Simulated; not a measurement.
# CoSi2: moment against volume, part 4 of 4

At what volume does CoSi2 lose its moments? The runs shown use PAW.

DFT PBE; a database cell (COD).

## (23) Volume scaled by 1.2, no spin polarisation, PAW

The COD entry's cell or inner coordinates are ideal or old and differ from later refinements, so a difference from it is no clean test against experiment.

Contents of input.yaml:

```yaml
crystal:
  lattice:
    - [0.0, 2.8457996483, 2.8457996483]
    - [2.8457996483, 0.0, 2.8457996483]
    - [2.8457996483, 2.8457996483, 0.0]
  atoms:
    - { symbol: Co, position: [0.0, 0.0, 0.0] }
    - { symbol: Si, position: [0.25, 0.25, 0.25] }
    - { symbol: Si, position: [0.75, 0.75, 0.75] }
kpoints:
  mp_grid: { grid: [11, 11, 11] }
scf:
  occupations: { method: fermi_dirac, width: 0.05 }
  lower_state_search: "off"
hamiltonian:
  xc: pbe
  pseudopotentials: { kind: paw }
output:
  forces: true
  stress: true
  eigenvalues: true
  write_density: true
  write_potential: true
  elf: true
  volumetric_format: npy
```

Run with:

```
$ dft run input.yaml --threads 2 --pin off --max-ram 6144MiB --backend cpu --events-out ev --progress --plain --runs-dir out
```

The program printed, shortened:

```text
[...]
Pseudopotentials: kind: paw
Pseudopotential: Co, paw, valence charge 17, recommended cutoff 420 eV (normal)
Pseudopotential: Si, paw, valence charge 4, recommended cutoff 420 eV (normal)
Functional definition: PBE
[...]
Crystal: 3 atoms, lattice volume = 46.094 Å³
Basis set: ecut = 420 eV, 893 PW (Γ), exchange–correlation on 54×54×54 points (8 copies of the dense FFT grid, shifted against one another)
[...]
--- Stress (GPa, compression-positive) ---
      -19.992264      -0.000000       0.000000
        0.000000     -19.992264      -0.000000
        0.000000       0.000000     -19.992264
  P = ⅓ Tr σ = -19.9923 GPa (-199.923 kbar)
--- Band table (eV; the first three rows and the last of 56) ---
  k-point 0: bands = ["-84.3847", "-47.6811", "-47.6811", "-47.6811", "-1.6512", "6.8117", "6.8117", "6.8117", "8.7544", "8.7544", "9.3053", "12.9276", "12.9276", "12.9276", "13.4514", "13.4514", "13.4514"]
[...]
```

It took 1.8 s on 2 threads of Arm Neoverse V1, shared host; peak memory 0.34 GiB.

Read from it: pressure -19.99 GPa; no gap.

The fields are shown in the conventional cell of this run's space group, carried over from its grid by interpolation.

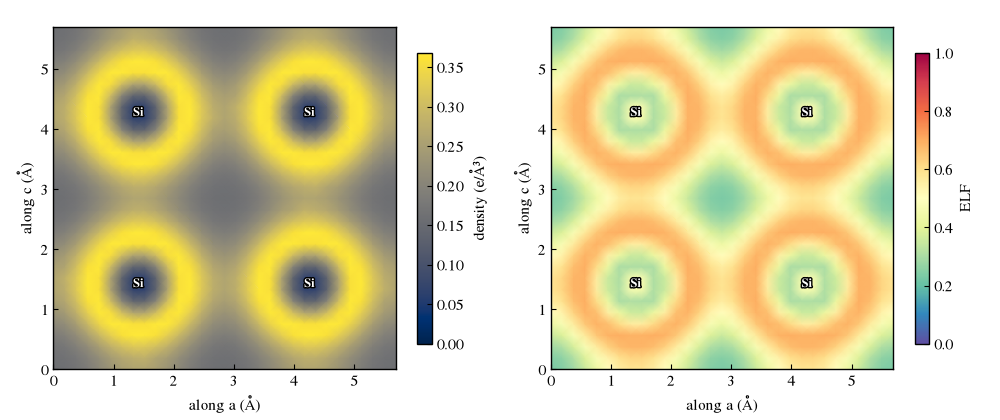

Density (left) and ELF (right) in a lattice plane of the grid's cell (edges 5.69 and 5.69 Å, at 0.250 of the third edge), which holds Si. Only atoms in the plane are labelled. Both are smooth fields of the valence electrons: close to the nuclei they are not physical.

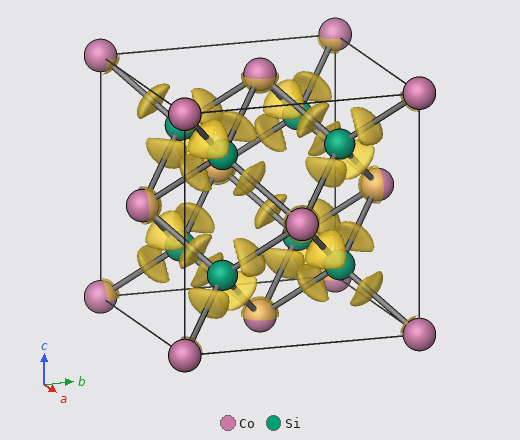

Surface of ELF = 0.73, drawn in one cell.

Outside the cores ELF peaks at 0.79 on the Si–Co line, 0.9 Å from Si.

## (24) Volume scaled by 1.2, start moments a quarter as large, PAW

input.yaml: that of step 23 with these lines changed.

```diff
@@ -6,5 +6,7 @@
   atoms:
-    - { symbol: Co, position: [0.0, 0.0, 0.0] }
+    - { symbol: Co, position: [0.0, 0.0, 0.0], spin: 0.5 }
     - { symbol: Si, position: [0.25, 0.25, 0.25] }
     - { symbol: Si, position: [0.75, 0.75, 0.75] }
+magnetization:
+  spin_polarized: true
 kpoints:
@@ -21,5 +23 @@
   eigenvalues: true
-  write_density: true
-  write_potential: true
-  elf: true
-  volumetric_format: npy
```

Run with:

```
$ dft run input.yaml --threads 2 --pin off --max-ram 6144MiB --backend cpu --events-out ev --progress --plain --runs-dir out
```

The program printed, shortened:

```text
[...]
[... 4 set-up lines as earlier in the session ...]
[...]
Crystal: 3 atoms, lattice volume = 46.094 Å³
Basis set: ecut = 420 eV, 893 PW (Γ), exchange–correlation on 54×54×54 points (8 copies of the dense FFT grid, shifted against one another)
Bands: 17, of which v1, the nominal top of the filled ones, is band 13 counted from 1 (12 counted from 0)
[... 1 set-up line as earlier in the session ...]
[...]
WARN: the starting moments were not kept: the SCF closed with an absolute magnetisation of 7.1e-7 μB, where they sum to 0.5 μB in size (1 site). That is at most 0.1 of that sum. Measured as dr2_m measures the in/out step, that magnetisation stands 1.3e-13 eV from none, at or under the [...]
  atom   1  Co    -0.00000000     0.00000000     0.00000000
  atom   2  Si     0.00000000     0.00000000    -0.00000000
  atom   3  Si    -0.00000000    -0.00000000     0.00000000
[...]
--- Stress (GPa, compression-positive) ---
      -19.991877       0.000000      -0.000000
       -0.000000     -19.991877       0.000000
       -0.000000       0.000000     -19.991877
  P = ⅓ Tr σ = -19.9919 GPa (-199.919 kbar)
--- Band table (eV; the first three rows and the last of 112) ---
  k-point 0 ↑: bands = ["-84.3850", "-47.6813", "-47.6813", "-47.6813", "-1.6513", "6.8116", "6.8116", "6.8116", "8.7542", "8.7542", "9.3051", "12.9274", "12.9274", "12.9274", "13.4512", "13.4512", "13.4512"]
[...]
```

Wall time 5.1 s (2 threads of Arm Neoverse V1, shared host); peak memory 0.36 GiB.

In short: total moment 0.00 μB; site moments Co1 0.00, Si2 0.00, Si3 0.00 μB; pressure -19.99 GPa; no gap.

## (25) The series in one table

| method | volume × | start | largest site moment (μB) | total moment (μB) | pressure (GPa) | gain by magnetism (meV/atom) |
| --- | --- | --- | --- | --- | --- | --- |
| PAW | 0.7 | no spin | – | – | 140.3 | – |
| PAW | 0.7 | moments | 0.00 | 0.00 | 140.3 | 0.0 |
| PAW | 0.76 | no spin | – | – | 90.9 | – |
| PAW | 0.76 | moments | 0.00 | 0.00 | 90.9 | 0.0 |
| PAW | 0.76 | small moments | 0.00 | 0.00 | 90.9 | 0.0 |
| PAW | 0.82 | no spin | – | – | 56.0 | – |
| PAW | 0.82 | moments | 0.00 | 0.00 | 56.0 | 0.0 |
| PAW | 0.88 | no spin | – | – | 31.1 | – |
| PAW | 0.88 | moments | 0.00 | 0.00 | 31.1 | 0.0 |
| PAW | 0.88 | small moments | 0.00 | 0.00 | 31.1 | 0.0 |
| PAW | 0.94 | no spin | – | – | 13.2 | – |
| PAW | 0.94 | moments | 0.00 | 0.00 | 13.2 | 0.0 |
| PAW | 0.94 | small moments | 0.00 | 0.00 | 13.2 | 0.0 |
| PAW | 1 | no spin | – | – | 0.4 | – |
| PAW | 1 | moments | 0.00 | 0.00 | 0.4 | 0.0 |
| PAW | 1.06 | no spin | – | – | -8.9 | – |
| PAW | 1.06 | moments | 0.00 | 0.00 | -8.9 | 0.0 |
| PAW | 1.06 | small moments | 0.00 | 0.00 | -8.9 | 0.0 |
| PAW | 1.12 | no spin | – | – | -15.1 | – |
| PAW | 1.12 | moments | 0.00 | 0.00 | -15.1 | 0.0 |
| PAW | 1.2 | no spin | – | – | -20.0 | – |
| PAW | 1.2 | moments | 0.00 | 0.00 | -20.0 | 0.0 |
| PAW | 1.2 | small moments | 0.00 | 0.00 | -20.0 | 0.0 |

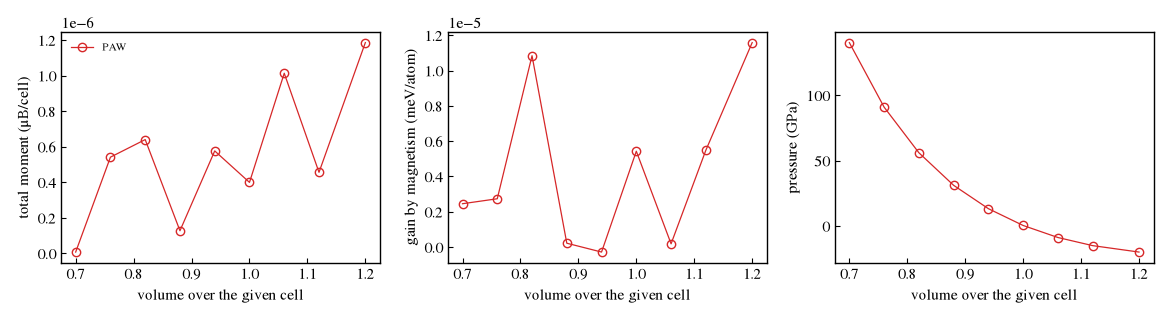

Moment, magnetic energy and pressure against volume.

## (26) Results

This closing draws on all 4 parts.

| quantity | value |
| --- | --- |
| total moment at 0.7 (PAW) | 0.00 μB |
| total moment at 1 (PAW) | 0.00 μB |
| total moment at 1.2 (PAW) | 0.00 μB |

What this shows: By PAW the cell keeps no net moment at any of these volumes.
